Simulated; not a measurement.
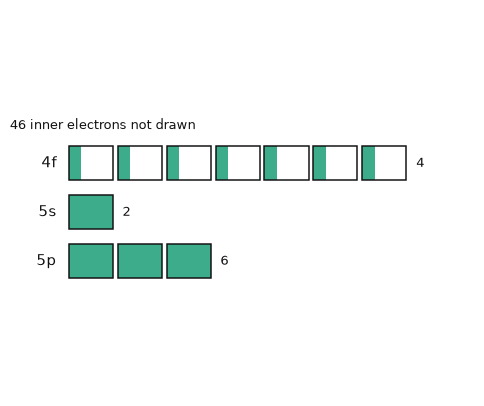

The outer shells as the input fills them: a box for each of the 2l + 1 orbitals, shaded by the share of the shell that is filled, with the electron count at the right.

**Sm⁴⁺: atomic calculation**

The samarium ion Sm⁴⁺ in the configuration [Xe] 4f4 (high spin). Computed at this level: scalar-relativistic Kohn-Sham, PBE, spin-polarised, spherical densities, finite nucleus (the in-house radial solver).

## Input file
```
Z 62
configuration [Xe] 4f4
relativity scalar-relativistic
functional pbe,pbe
spin polarised
nucleus finite rms 5.0819 fm
c 137.035999084
```

Energies in input and log are in hartree, lengths in bohr (the nuclear radius in fm).

Hardware: 1 CPU thread, shared host.

## The program's output
```
1s      1   1.0000       -1717.05971793
2s      1   1.0000        -282.21015520
2p      1   3.0000        -251.96040457
3s      1   1.0000         -63.42309124
3p      1   3.0000         -53.96511789
3d      1   5.0000         -41.14731083
4s      1   1.0000         -14.20625018
4p      1   3.0000         -11.08422082
4d      1   5.0000          -6.69849782
4f      1   4.0000          -1.95627671
5s      1   1.0000          -3.22953529
5p      1   3.0000          -2.40744722
1s      2   1.0000       -1717.05972231
2s      2   1.0000        -282.20930210
2p      2   3.0000        -251.95983740
3s      2   1.0000         -63.36790973
3p      2   3.0000         -53.91024203
3d      2   5.0000         -41.10508257
4s      2   1.0000         -14.07137110
4p      2   3.0000         -10.95004278
4d      2   5.0000          -6.56571477
4f      2   0.0000          -1.83517311
5s      2   1.0000          -3.16261338
5p      2   3.0000          -2.35747562
Etot -10423.60479867595
Ekin 11141.317127952616
Encl -25265.411428353866
Eh 3934.05849174442
Exc -233.56899001911847
err 9.307443532127355e-09
it 15
```

## Orbitals

```
orbital  occupation  energy (eV)  ⟨r⟩ (bohr)  outer maximum (bohr)
1s down           1     −46723.6     0.02274                0.0145
  1s up           1     −46723.6     0.02274                0.0145
  2s up           1      −7679.3     0.09702                0.0822
2s down           1      −7679.3     0.09702                0.0822
  2p up           3      −6856.2     0.08548                0.0664
2p down           3      −6856.2     0.08548                0.0664
  3s up           1      −1725.8      0.2550                 0.234
3s down           1      −1724.3      0.2549                 0.234
  3p up           3      −1468.5      0.2534                 0.229
3p down           3      −1467.0      0.2532                 0.229
  3d up           5      −1119.7      0.2311                 0.188
3d down           5      −1118.5      0.2309                 0.188
  4s up           1     −386.572      0.5772                 0.539
4s down           1     −382.902      0.5772                 0.539
  4p up           3     −301.617      0.6101                 0.562
4p down           3     −297.966      0.6101                 0.562
  4d up           5     −182.275      0.6629                 0.585
4d down           5     −178.662      0.6636                 0.585
  5s up           1      −87.880       1.337                  1.22
5s down           1      −86.059       1.350                  1.23
  5p up           3      −65.510       1.514                  1.36
5p down           3      −64.150       1.532                  1.38
  4f up           4      −53.233      0.8402                 0.594
4f down           0      −49.938      0.8570                 0.596
```

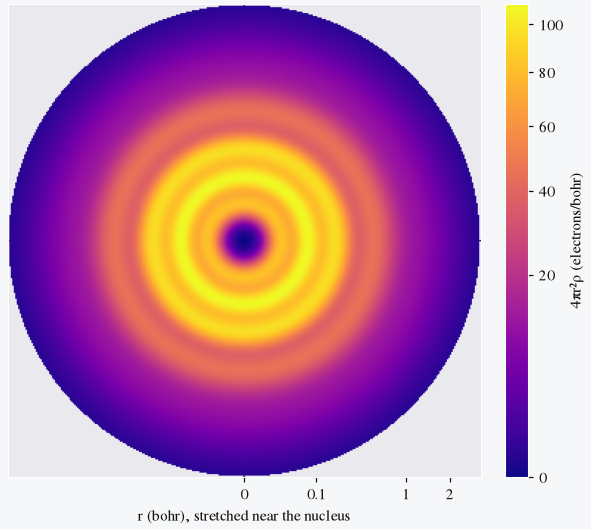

The radial density 4πr²ρ as a disc about the nucleus, with the radius drawn as r to the power 0.35. There are 4 maxima, at r = 0.0157, 0.0703, 0.196 and 0.536 bohr, parted by minima at 0.0303, 0.129 and 0.389 bohr, inside which lie 2.0, 11.2 and 29.2 electrons. The configuration has 5 principal shells, so not every shell has a maximum of its own.

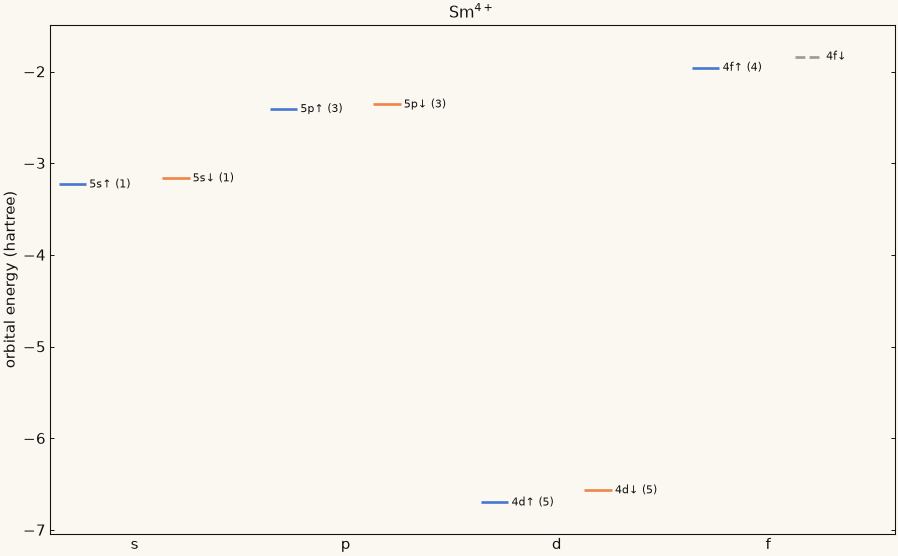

The outer levels are drawn by angular momentum (occupations in brackets, up spins at the left of each column and down spins at the right, empty levels dashed). The highest occupied level is 4f up at −1.96 hartree. The highest 5 occupied levels, from the top down, are 4f up (−1.96 hartree), 5p down (−2.36 hartree), 5p up (−2.41 hartree), 5s down (−3.16 hartree), 5s up (−3.23 hartree). The lowest empty level drawn is 4f down at −1.84 hartree. The largest exchange splitting (down less up) among the shells drawn in both spins is that of 4d, 0.133 hartree.

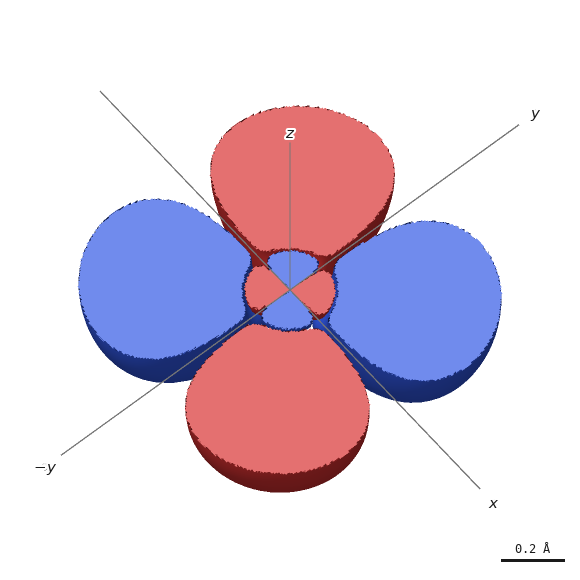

The 4d(xy) orbital of down spin. The radial function comes from the spherical calculation and is multiplied by a real spherical harmonic; the overall sign is chosen so that the largest lobe of P(r) is positive; at the scalar-relativistic level it is the large component. The surface of constant |ψ| that holds about 95 % of the electron is drawn, blue where ψ is positive and red where it is negative, with the half in front of the xy plane cut away and the cut face painted. It has the nodal planes xz and yz and 1 radial node, at r = 0.279 bohr. The outermost maximum of P² lies at 0.585 bohr, ⟨r⟩ = 0.664 bohr, 90 % of the charge lies within 0.995 bohr, and the eigenvalue is −178.7 eV, with 5 electrons in the shell for this spin.

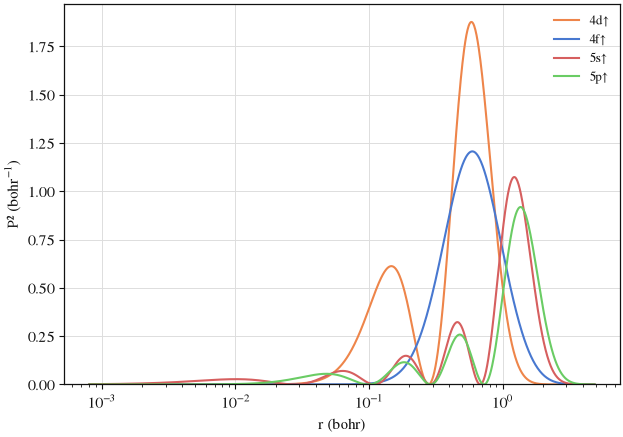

The radial probability densities P² of 5p up, 4f up, 4d up and 5s up. 4d up: outer maximum at 0.585 bohr, ⟨r⟩ = 0.663 bohr, 1 node, eigenvalue −182.3 eV; 4f up: outer maximum at 0.594 bohr, ⟨r⟩ = 0.840 bohr, 0 nodes, eigenvalue −53.2 eV; 5s up: outer maximum at 1.22 bohr, ⟨r⟩ = 1.34 bohr, 4 nodes, eigenvalue −87.9 eV; 5p up: outer maximum at 1.36 bohr, ⟨r⟩ = 1.51 bohr, 3 nodes, eigenvalue −65.5 eV.

## Key numbers

| quantity | value |
| --- | --- |
| outcome | converged |
| total energy | −10423.6048 hartree |
| kinetic energy | 11141.3171 hartree |
| electron–nucleus energy | −25265.4114 hartree |
| Hartree energy | 3934.0585 hartree |
| exchange–correlation energy | −233.568990 hartree |
| radius at density 0.001 e/bohr³ | 3.16 bohr |
| SCF iterations | 15 |

Time and hardware: the run behind this took 0.31 s (wall time) on one thread (processor not recorded).
